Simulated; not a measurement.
# V_Li (−1) in a 64-atom cell of LiLaO2 (P2_1/c), part 2 of 2

Wanted: the geometry of V_Li at charge −1 in LiLaO2 (P2_1/c), and the states that it brings. We take a cell of 64 host atoms with 1 Li taken out.

Plane-wave PAW DFT, PBEsol; relaxation and single points of a defect supercell at fixed charge in a uniform background.

So far: The structure; Geometry, PBEsol.

**3. Single point on the relaxed structure**

Level of this step: plane-wave PAW DFT, PBEsol; single point of a charged defect supercell on the structure relaxed with PBEsol.

The relaxed structure is kept and the sampling changed to a 2×2×2 shifted mesh. This run also reports how far each state near the gap is spread.

The sampling is now a 2×2×2 shifted mesh.

qm1.point/input.yaml reads:

```yaml
crystal:
  checkpoint: "../qm1.relax.run"
  host: checkpoint
total_charge: -1
basis:
  ecutwfc: 420
  xc_grid: 2
hamiltonian:
  xc: pbesol
kpoints:
  mp_grid: { grid: [2, 2, 2], shift: [0.5, 0.5, 0.5] }
scf:
  occupations: { method: fermi_dirac, width: 0.01 }
  max_iter: 100
output:
  forces: true
  eigenvalues: true
  charged_corrections:
    epsilon: [4.5, 4.58, 4.51]
    static_epsilon: [[20.94, 0.0, 1.74], [0.0, 19.87, 0.0], [1.74, 0.0, 23.55]]
    defect_position: [0.664295, 0.67611, 0.652774]
  eigenstates: { localisation: true }
  populations: true
  band_densities: [{ bands: [v1, v1] }, { bands: [c1, c1] }]
  write_density: true
  write_potential: true
  volumetric_format: npy
  elf: true
checkpoint:
  read: "../qm1.relax.run"
  write: "../qm1.point.run"
  compress: false
  write_wavefunctions: false
  write_every: 100000
```

Run with:

```
$ dft run input.yaml --threads 4 --pin off --max-ram 7536MiB --backend cpu --events-out ev --progress --plain --runs-dir out
```

Numbers of over 12 decimals in the logs are rounded to 6 here.

The program printed:

```text
[...]
crystal.checkpoint: the structure is that of <dir>, a `relax` run, at its step 7: its result, under pbesol at a charge of -1 e; 63 atoms read, 0 with a starting moment; crystal.structure_sha256 for this input is
La: projections on atomic orbitals take those of the free atom [Kr 4d10] 4f0 5s2 5p6 5d1 6s2, of charge +0.00 (hamiltonian.pseudopotentials.projection_atoms); the dataset's partial waves leave at most 1.9e-5 of an orbital's norm unspanned inside its sphere
[...]
Crystal: 63 atoms, lattice volume = 819.245 Å³
Basis set: ecut = 420 eV, 16015 PW (Γ), exchange–correlation on 150×128×150 points (8 copies of the dense FFT grid, shifted against one another)
Bands: 270, of which v1, the nominal top of the filled ones, is band 207 counted from 1 (206 counted from 0)
Symmetry: 1 space group operations
[...]
k-points: 4 of 8 (time reversal used)
[...]
Stability of the state it starts from, as read at its close in the unpolarized treatment: not read negative (Ritz values of 1 − χ₀K, real part plus size of imaginary part, from 1.0 to 1.3, by its mixing steps under no symmetry)
[...]
iter 1 solved again at ethr=1.50e-7 eV; its pass at ethr=3.10e-3 eV (dr2=6.20e-4 eV) is discarded
[...]
SCF iter   6: F=-119661.498599 eV  HF=-119661.498599 eV  |F-HF|=1.79e-9  |Δ(HF+E_count)|=   4.20e-8  Δρ=7.97e-7  dr2=7.48e-9  ethr=2.42e-11  ⟨swp⟩=17.0  Hψ=7318  notcnv=0
SCF 1 converged in 6 iterations: F = -119661.498599 eV  dr2 = 7.48e-9
[...]
SCF converged after 6 iterations
Free energy (F): -119661.498599 eV
[...]
Internal energy: -119661.498599 eV  (E = F + TS)
E sigma→0 (E₀):  -119661.498599 eV
Fermi energy:    10.526328 eV
[...]
--- Forces (eV/Å), atoms counted from 1 ---
  atom   1  Li     0.00031617    -0.00103340    -0.00114612
  atom   2  Li    -0.00041477     0.00094072    -0.00261337
  [... 16 atoms left out ...]
  atom  19  La    -0.00140695    -0.00716361    -0.00252436
  [... 6 atoms left out ...]
  atom  26  La    -0.00295401     0.00454296     0.00268624
  atom  27  La    -0.00599975     0.00277328     0.00294603
  [... 3 atoms left out ...]
  atom  31  La    -0.00425635     0.00129018    -0.00365435
  [... 7 atoms left out ...]
  atom  39  O      0.00280381    -0.00637842    -0.00202284
  [... 3 atoms left out ...]
  atom  43  O      0.00000740     0.00483995     0.00033306
  [... 7 atoms left out ...]
  atom  51  O     -0.00327111     0.00006267    -0.00195725
  [... 3 atoms left out ...]
  atom  55  O      0.00694549     0.00118492     0.00402114
  atom  56  O      0.00369748     0.00271040     0.00140353
  [... 7 atoms left out ...]
  max |Σ_I F_I| component: 1.07e-5 eV/Å
--- Charged-cell corrections in eV (Makov–Payne, q = -1.000 e, ε = [4.500, 4.580, 4.510] of the electrons, [[20.940, 0.000, 1.740], [0.000, 19.870, 0.000], [1.740, 0.000, 23.550]] with the ions) ---
[...]
F Makov-Payne    = n/a  (the rows are of the electrons' constant alone; dft place-levels tells what screens the charge)
[...]
--- Band table (eV) ---
[...]
[... further k-points left out ...]
--- Löwdin populations: 63 sites ---
  site symbol       q [e]
     0     Li      2.2576
     1     Li      2.2592
  [... 16 atoms left out ...]
    18     La     10.2558
  [... 6 atoms left out ...]
    25     La     10.2321
    26     La     10.2029
  [... 3 atoms left out ...]
    30     La     10.1726
  [... 7 atoms left out ...]
    38      O      6.5706
  [... 3 atoms left out ...]
    42      O      6.5921
  [... 7 atoms left out ...]
    50      O      6.6309
  [... 3 atoms left out ...]
    54      O      6.6514
    55      O      6.7264
  [... 7 atoms left out ...]
  spilling = 0.004427 (of n_electrons = 414.000000)
--- Band densities, each state counted as filled ---
  window                                       electrons  max residual (eV)  cut levels
  bands: [v1, v1]                               2.000000             2.3e-9           0
  bands: [c1, c1]                               2.000000             1.4e-4           0
```

It took 83 s on 4 threads of Arm Neoverse V1, shared host; peak memory 4.1 GiB; 5.4 min of CPU time.

The column dr2 measures how far the density is from self-consistency, as an energy; F and HF (Harris–Foulkes) agree once it is small.

Under PBEsol at a 2×2×2 shifted mesh the largest force component on this structure is 0.01 eV/Å.

States next to the filling edge at the first k-point, on the run's own zero (eigenstates.tsv). The participation number counts the atoms that a state is spread over, of 63; bands count from 0.

| spin | band | energy (eV) | occupation | participation | largest share on | share |
| --- | --- | --- | --- | --- | --- | --- |
| both | 201 | 8.282 | 2.00 | 33.8 | O52 | 0.07 |
| both | 202 | 8.300 | 2.00 | 29.9 | O40 | 0.06 |
| both | 203 | 8.319 | 2.00 | 23.4 | O51 | 0.14 |
| both | 204 | 8.354 | 2.00 | 23.1 | O43 | 0.12 |
| both | 205 | 8.460 | 2.00 | 31.5 | O47 | 0.06 |
| both | 206 | 8.490 | 2.00 | 27.6 | O49 | 0.07 |
| both | 207 | 12.604 | 0.00 | 38.0 | La25 | 0.06 |
| both | 208 | 12.639 | 0.00 | 40.2 | La30 | 0.05 |
| both | 209 | 12.662 | 0.00 | 35.0 | La27 | 0.07 |
| both | 210 | 12.704 | 0.00 | 38.4 | La19 | 0.05 |
| both | 211 | 12.815 | 0.00 | 31.6 | La18 | 0.07 |

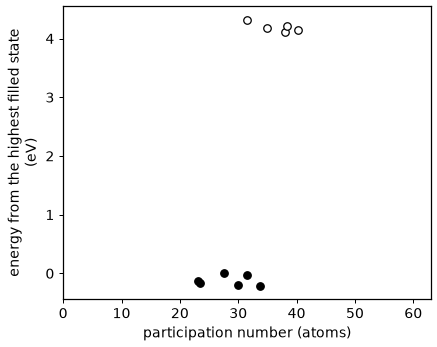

States next to the filling edge at the first k-point: energy against spread. Filled marks are occupied, open marks empty.

Under PBEsol at the first k-point of a 2×2×2 shifted mesh, the highest filled state is spread over 28 of 63 atoms, and the lowest empty one, 4.11 eV above it, is spread over 38 of 63 atoms.

Löwdin populations of the atoms near the centre, and their excess over far atoms of the same element, which can also hold differences between inequivalent host sites (the log counts sites from 0):

| atom | distance from the centre (Å) | electrons | excess |
| --- | --- | --- | --- |
| O51 | 2.13 | 6.631 | -0.077 |
| O55 | 2.17 | 6.651 | -0.057 |
| O43 | 2.23 | 6.592 | -0.116 |
| O39 | 2.28 | 6.571 | -0.138 |
| La31 | 2.53 | 10.173 | -0.096 |
| La27 | 2.80 | 10.203 | -0.065 |
| O56 | 2.93 | 6.726 | 0.018 |
| La26 | 3.06 | 10.232 | -0.036 |

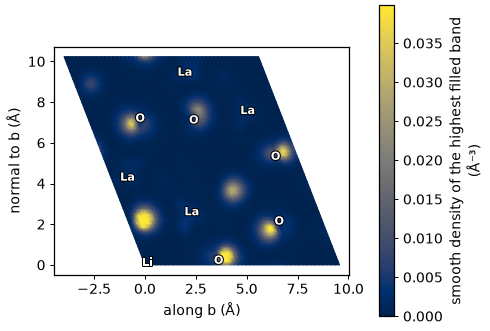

Smooth density of the highest filled band in the bc plane at fractional x = 0.664, through the centre, with atoms of Li and La and O within 0.45 Å of it.

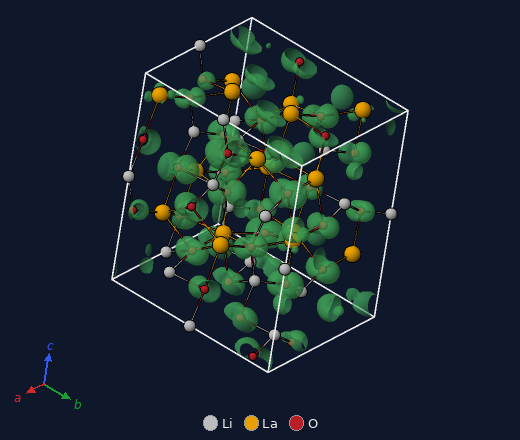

Surface of smooth density of the highest filled band = 0.0061 Å⁻³, which holds about 70 % of the integral of its size. Bonds to atoms that aren't drawn are left out.

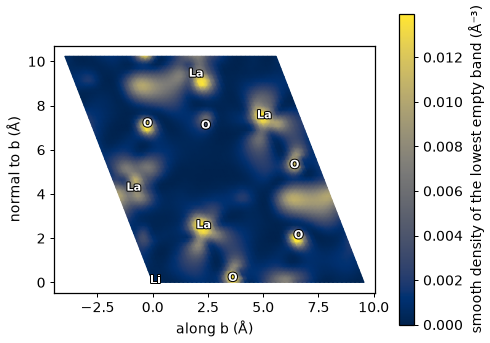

Smooth density of the lowest empty band in the bc plane at fractional x = 0.664, through the centre, with atoms of Li and La and O within 0.45 Å of it.

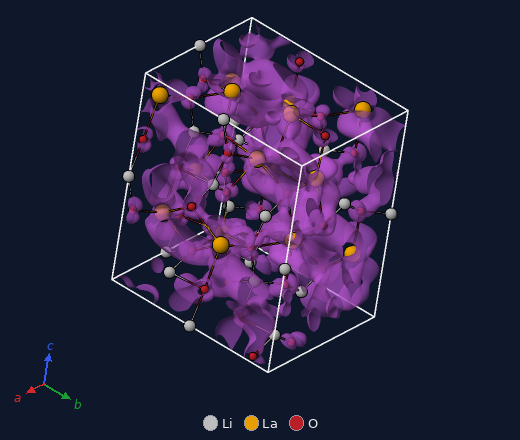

Surface of smooth density of the lowest empty band = 0.003 Å⁻³, which holds about 70 % of the integral of its size. Bonds to atoms that aren't drawn are left out.

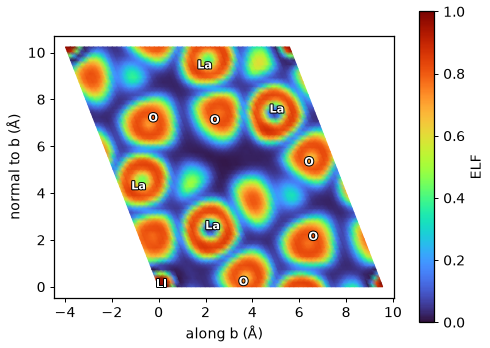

ELF in the bc plane at fractional x = 0.664, through the centre, with atoms of Li and La and O within 0.45 Å of it. It is the smooth field of the valence electrons, not physical close to the nuclei.

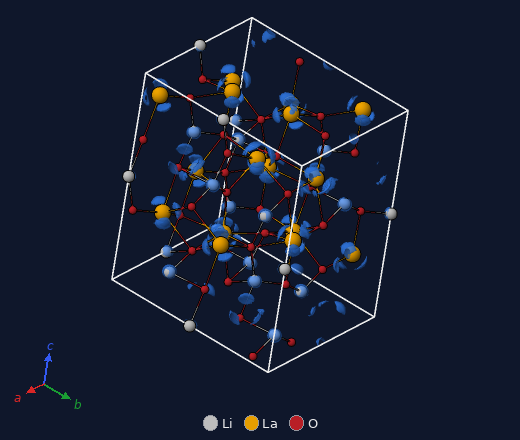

Surface of ELF = 0.85. Bonds to atoms that aren't drawn are left out.

From the caveats of place-levels on the PBEsol run of this state at a 2×2×2 shifted mesh, each cut to its opening words:

- charge −1: it parts from the run at its places by a charge that spreads by about 3.5 Å along one vector (1.3 Å or more is wide), by its potential at epsilon [4.5, 4.58, [...]
- charge −1: its displacements don't fall off away from the defect: farther atoms stand 0.036 Å off the host's places

**4. Summary of results**

```yaml
charge: −1
total_moment: none, the run has no spin polarisation
energy_gained_in_the_first_finished_relaxation_of_this_state_as_set_up: 1.38 eV, from the randomly displaced start
largest_displacement_from_the_ideal_sites: 0.23 Å
atoms_nearest_to_the_centre: O 2.13, O 2.17, O 2.23, O 2.28, La 2.53, La 2.80 Å
highest_filled_state_at_the_first_k_point: spread over 28 of 63 atoms
lowest_empty_state_at_the_first_k_point: 4.11 eV above it, spread over 38 of 63 atoms
```

In words: At charge −1 the cell relaxes by 1.38 eV from its start (a figure that depends in part on that start) in its first finished relaxation; after the last one (PBEsol) atoms stand up to 0.23 Å from the ideal sites; at the first k-point the highest filled state is spread over 28 of 63 atoms and the lowest empty one lies 4.11 eV above it. place-levels (PBEsol) holds charge −1 at 0 μB, and puts (0/−1) at 0.00 eV above the valence top, with a gap of 3.74 eV. The energy fell by 1.379 eV from the randomly displaced start; against the sites as typed, O51 ends farthest off, by 0.23 Å, once the mean shift is taken out. Against a neutral run at the same places, place-levels reads the difference in charge as wide (3.53 Å where it is widest against the cell, wide from 1.27 Å); the carrier so read can be that of either run. Keep in mind: PBEsol makes the gap too small and tends to spread out bound carriers; spin–orbit coupling, which can matter with heavy atoms, is left out.

[Logs are printed without paths, hosts, clocks, repeated set-up lines and the standing remarks that a program may print on its own settings, such as how far it seeks lower states.]

[Hosts, paths, dates, database ids (printed as entryN), source tags and the programs' standing remarks are cut or masked in the printed files.]

[A defect's name tells the site on which it was built; relaxed atoms can leave that site.]

[For some hosts the program warned that the k-mesh of the response run may be too coarse for force constants and the static dielectric constant; such warnings are not shown here.]
